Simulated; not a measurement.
# TiSi2: a line through an energy map, part 2 of 2

How does the energy of TiSi2 (Cmcm, No. 63; 6 atoms in the cell) vary with volume per atom, at stretch along b over the lengths across it = 0.961?

DFT PBE, scalar-relativistic, plane waves, PAW. Earlier steps stand in the parts before.

## (8) Point (14.348 Å³, 0.961)

input.yaml reads:

```yaml
crystal:
  lattice:
    - [1.7975105403, -6.6018896357, 0.0]
    - [1.7975105403, 6.6018896357, 0.0]
    - [0.0, 0.0, 3.6271545263]
  atoms:
    - { symbol: Ti, position: [0.8968075259, 0.1031924741, 0.75] }
    - { symbol: Ti, position: [0.1031924741, 0.8968075259, 0.25] }
    - { symbol: Si, position: [0.5591373592, 0.4408626408, 0.75] }
    - { symbol: Si, position: [0.4408626408, 0.5591373592, 0.25] }
    - { symbol: Si, position: [0.2498287182, 0.7501712818, 0.75] }
    - { symbol: Si, position: [0.7501712818, 0.2498287182, 0.25] }
basis:
  ecutwfc: 520.0
kpoints:
  mp_grid: { grid: [12, 12, 12] }
hamiltonian:
  xc: pbe
  pseudopotentials: { kind: paw, paw: { folder: soft_1 } }
scf:
  occupations: { method: gaussian, width: 0.15 }
output:
  forces: true
  stress: true
  eigenvalues: true
```

Started as:

```
$ dft run input.yaml --threads 4 --pin off --max-ram 8192MiB --backend cpu --events-out ev --progress --plain --runs-dir out
```

Output (excerpt; [...] marks lines left out):

```text
Warning: RAYON_NUM_THREADS=4 ignored (pool sized by the plan → 4); use --threads N
[...]
Pseudopotentials: kind: paw
Pseudopotential: Ti, paw, valence charge 12, recommended cutoff 420 eV (normal), <dir>
Pseudopotential: Si, paw, valence charge 4, recommended cutoff 420 eV (normal), <dir>
Functional definition: PBE
[...]
Crystal: 6 atoms, lattice volume = 86.087 Å³
Basis set: ecut = 520 eV, 2339 PW (Γ), exchange–correlation on 108×108×54 points (8 copies of the dense FFT grid, shifted against one another)
Bands: 26, of which v1, the nominal top of the filled ones, is band 20 counted from 1 (19 counted from 0)
Symmetry: 8 space group operations
Space group: Cmcm (ITA 63), of the structure as read, at distance tolerance 4.4e-5 Å
k-points: 301 of 1728
[...]
SCF iter   1: F=—  HF=-7546.461458 eV  |F-HF|=—  |Δ(HF+E_count)|=         —  Δρ=3.56e-2  dr2=2.19e0  ethr=3.10e-3  ⟨swp⟩=6.0  Hψ=36151  notcnv=0
[...]
SCF iter   7: F=-7545.924039 eV  HF=-7545.924039 eV  |F-HF|=3.79e-8  |Δ(HF+E_count)|=   5.59e-7  Δρ=1.18e-5  dr2=5.84e-8  ethr=2.50e-10  ⟨swp⟩=7.4  Hψ=40138  notcnv=0
[...]
SCF converged after 7 iterations
Free energy (F): -7545.924039 eV
[...]
E sigma→0 (E₀):  -7545.914109 eV
Entropy (-TS):   -0.019859 eV (-3.310 meV/atom)
Fermi energy:    12.740442 eV
[...]
--- Forces (eV/Å), atoms counted from 1 ---
  atom   1  Ti     0.00000000    -0.32285496     0.00000000
  atom   2  Ti     0.00000000     0.32285496     0.00000000
  atom   3  Si     0.00000000    -0.19399320     0.00000000
  atom   4  Si     0.00000000     0.19399320     0.00000000
  atom   5  Si     0.00000000     0.02680220     0.00000000
  atom   6  Si     0.00000000    -0.02680220     0.00000000
[...]
--- Stress (GPa, compression-positive) ---
       -3.379811       0.000000       0.000000
        0.000000       5.056728       0.000000
        0.000000       0.000000      -3.353400
  P = ⅓ Tr σ = -0.5588 GPa (-5.588 kbar)
--- Band table (eV; the first three rows and the last of 301) ---
[... band rows left out ...]
[...]
```

It took 9.3 s on 4 threads of AMD EPYC 7R43 (Zen 3), shared host; peak memory 0.98 GiB.

On the map this point reads 10 meV/atom.

## (9) The run at (14.922 Å³, 0.961)

Edit input.yaml of step 8 so:

```diff
@@ -2,5 +2,5 @@
   lattice:
-    - [1.7975105403, -6.6018896357, 0.0]
-    - [1.7975105403, 6.6018896357, 0.0]
-    - [0.0, 0.0, 3.6271545263]
+    - [1.8211775495, -6.688813734, 0.0]
+    - [1.8211775495, 6.688813734, 0.0]
+    - [0.0, 0.0, 3.6749116313]
   atoms:
```

Started as:

```
$ dft run input.yaml --threads 4 --pin off --max-ram 8192MiB --backend cpu --events-out ev --progress --plain --runs-dir out
```

Output (excerpt; [...] marks lines left out):

```text
[...]
SCF converged after 8 iterations
Free energy (F): -7545.857605 eV
[...]
E sigma→0 (E₀):  -7545.847204 eV
Entropy (-TS):   -0.020800 eV (-3.467 meV/atom)
Fermi energy:    12.161804 eV
[...]
--- Forces (eV/Å), atoms counted from 1 ---
  atom   1  Ti     0.00000000    -0.18547557    -0.00000000
  atom   2  Ti     0.00000000     0.18547557     0.00000000
  atom   3  Si     0.00000000    -0.06918698    -0.00000000
  atom   4  Si     0.00000000     0.06918698     0.00000000
  atom   5  Si     0.00000000     0.01743165    -0.00000000
  atom   6  Si     0.00000000    -0.01743165     0.00000000
[...]
--- Stress (GPa, compression-positive) ---
       -7.967167       0.000000       0.000000
        0.000000       0.234536      -0.000000
        0.000000      -0.000000      -8.601125
  P = ⅓ Tr σ = -5.4446 GPa (-54.446 kbar)
--- Band table (eV; the first three rows and the last of 301) ---
  k-point 0: bands = ["-44.7388", "-44.7301", "-21.0559", "-21.0555", "-21.0537", "-21.0438", "-21.0269", "-20.9758", "-0.5337", "1.7497", "3.8987", "8.6153", "9.0944", "9.2302", "9.5044", "9.8692", "10.0192", "10.2995", "10.4090", "12.5489", "12.6614", "12.9076", "13.0067", "13.3166", [...]
[...]
```

It took 12 s on 4 threads of AMD EPYC 7R43 (Zen 3), shared host; peak memory 1 GiB.

That is 21 meV/atom from the zero.

## (10) The run at (15.209 Å³, 0.961)

Edit input.yaml of step 9 so:

```diff
@@ -2,5 +2,5 @@
   lattice:
-    - [1.8211775495, -6.688813734, 0.0]
-    - [1.8211775495, 6.688813734, 0.0]
-    - [0.0, 0.0, 3.6749116313]
+    - [1.8327792642, -6.7314244661, 0.0]
+    - [1.8327792642, 6.7314244661, 0.0]
+    - [0.0, 0.0, 3.6983224604]
   atoms:
```

Started as:

```
$ dft run input.yaml --threads 4 --pin off --max-ram 8192MiB --backend cpu --events-out ev --progress --plain --runs-dir out
```

Output (excerpt; [...] marks lines left out):

```text
Warning: RAYON_NUM_THREADS=4 ignored (pool sized by the plan → 4); use --threads N
[...]
[... 4 set-up lines as earlier in the session ...]
[...]
Crystal: 6 atoms, lattice volume = 91.254 Å³
Basis set: ecut = 520 eV, 2459 PW (Γ), exchange–correlation on 108×108×60 points (8 copies of the dense FFT grid, shifted against one another)
Bands: 26, of which v1, the nominal top of the filled ones, is band 20 counted from 1 (19 counted from 0)
[... 1 set-up line as earlier in the session ...]
Space group: Cmcm (ITA 63), of the structure as read, at distance tolerance 4.5e-5 Å
k-points: 301 of 1728
[...]
SCF iter   1: F=—  HF=-7546.266462 eV  |F-HF|=—  |Δ(HF+E_count)|=         —  Δρ=3.35e-2  dr2=2.01e0  ethr=3.10e-3  ⟨swp⟩=6.0  Hψ=35620  notcnv=0
[...]
SCF iter   8: F=-7545.787745 eV  HF=-7545.787745 eV  |F-HF|=1.22e-8  |Δ(HF+E_count)|=   3.14e-8  Δρ=2.88e-6  dr2=1.58e-8  ethr=1.94e-10  ⟨swp⟩=2.0  Hψ=27473  notcnv=0
[...]
SCF converged after 8 iterations
Free energy (F): -7545.787745 eV
[...]
E sigma→0 (E₀):  -7545.777089 eV
Entropy (-TS):   -0.021312 eV (-3.552 meV/atom)
Fermi energy:    11.886237 eV
[...]
--- Forces (eV/Å), atoms counted from 1 ---
  atom   1  Ti     0.00000000    -0.12415521    -0.00000000
  atom   2  Ti    -0.00000000     0.12415521     0.00000000
  atom   3  Si    -0.00000000    -0.01570515    -0.00000000
  atom   4  Si     0.00000000     0.01570515     0.00000000
  atom   5  Si     0.00000000     0.01311599     0.00000000
  atom   6  Si    -0.00000000    -0.01311599    -0.00000000
[...]
--- Stress (GPa, compression-positive) ---
       -9.902721      -0.000000       0.000000
       -0.000000      -1.834165      -0.000000
        0.000000      -0.000000     -10.816437
  P = ⅓ Tr σ = -7.5178 GPa (-75.178 kbar)
--- Band table (eV; the first three rows and the last of 301) ---
[... band rows left out ...]
[...]
```

Wall time 13 s (4 threads of AMD EPYC 7R43 (Zen 3), shared host); peak memory 1 GiB.

Energy on the map's scale: 33 meV/atom.

## (11) The run at (15.496 Å³, 0.961)

Edit input.yaml of step 10 so:

```diff
@@ -2,5 +2,5 @@
   lattice:
-    - [1.8327792642, -6.7314244661, 0.0]
-    - [1.8327792642, 6.7314244661, 0.0]
-    - [0.0, 0.0, 3.6983224604]
+    - [1.8442359291, -6.7735024595, 0.0]
+    - [1.8442359291, 6.7735024595, 0.0]
+    - [0.0, 0.0, 3.7214405967]
   atoms:
```

Started as:

```
$ dft run input.yaml --threads 4 --pin off --max-ram 8192MiB --backend cpu --events-out ev --progress --plain --runs-dir out
```

Output (excerpt; [...] marks lines left out):

```text
[...]
SCF converged after 8 iterations
Free energy (F): -7545.696774 eV
[...]
E sigma→0 (E₀):  -7545.685840 eV
Entropy (-TS):   -0.021867 eV (-3.645 meV/atom)
Fermi energy:    11.619123 eV
[...]
--- Forces (eV/Å), atoms counted from 1 ---
  atom   1  Ti     0.00000000    -0.06742853     0.00000000
  atom   2  Ti     0.00000000     0.06742853     0.00000000
  atom   3  Si     0.00000000     0.03265226     0.00000000
  atom   4  Si     0.00000000    -0.03265226     0.00000000
  atom   5  Si     0.00000000     0.00903528     0.00000000
  atom   6  Si     0.00000000    -0.00903528     0.00000000
[...]
--- Stress (GPa, compression-positive) ---
      -11.630853       0.000000       0.000000
        0.000000      -3.704850       0.000000
        0.000000       0.000000     -12.794479
  P = ⅓ Tr σ = -9.3767 GPa (-93.767 kbar)
--- Band table (eV; the first three rows and the last of 301) ---
  k-point 0: bands = ["-45.3795", "-45.3723", "-21.6850", "-21.6818", "-21.6766", "-21.6747", "-21.6587", "-21.6084", "-0.8145", "1.3735", "3.5344", "8.1137", "8.6469", "8.7802", "9.0233", "9.4340", "9.5285", "9.8391", "9.8514", "11.9878", "11.9960", "12.3336", "12.4389", "12.7394", [...]
[...]
```

It took 12 s on 4 threads of AMD EPYC 7R43 (Zen 3), shared host; peak memory 1.1 GiB.

On the map this point reads 48 meV/atom.

## (12) Results

This closing draws on all 2 parts.

| volume per atom (Å³) | step | energy (meV/atom) | slope (meV/atom per Å³) | pressure (GPa) | largest force on an atom (eV/Å) |
| --- | --- | --- | --- | --- | --- |
| 13.200 | 3 | 51 | −81 | 13.0 | 0.66 |
| 13.487 | 4 | 31 | −56 | 9.0 | 0.57 |
| 13.774 | 6 | 19 | −34 | 5.5 | 0.48 |
| 14.061 | 7 | 12 | −14 | 2.3 | 0.40 |
| 14.348 | 8 | 10 | 3 | −0.6 | 0.32 |
| 14.635 | – | 13 | 20 | −3.1 | 0.25 |
| 14.922 | 9 | 21 | 34 | −5.4 | 0.18 |
| 15.209 | 10 | 33 | 47 | −7.5 | 0.12 |
| 15.496 | 11 | 48 | 59 | −9.4 | 0.07 |

Energies count from the relaxed crystal. Rows without a step come from runs not printed here or follow by symmetry. Slopes come from the forces (and the stress, where the cell changes), not from differences of energies.

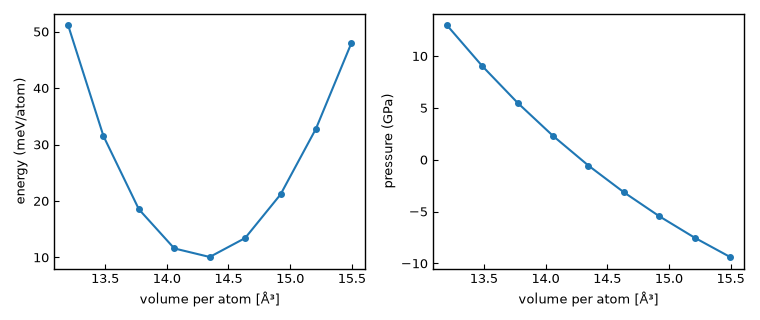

Energy and pressure along the line.

| run | outcome |
| --- | --- |
| step 5, run with ecutwfc 250 eV (against step 4) | +176.9 meV/atom; the largest force goes from 0.57 to 0.60 eV/Å |

In words: Along the line the energy is lowest at 14.348 Å³, 10 meV/atom from the zero. Energies and slopes round the minimum, fitted together, put the minimum at 14.2892 Å³, with a curvature of about 60 meV/atom per (Å³)². V·d²E/dV² there is about 140 GPa, a bulk modulus under this line's constraint. The highest point computed, at 13.200 Å³, lies 41 meV/atom above the lowest. This is one cut through a surface in two coordinates; the map's lowest point lies off it. With the other coordinates free, the energies away from the reference would be the same or lower.
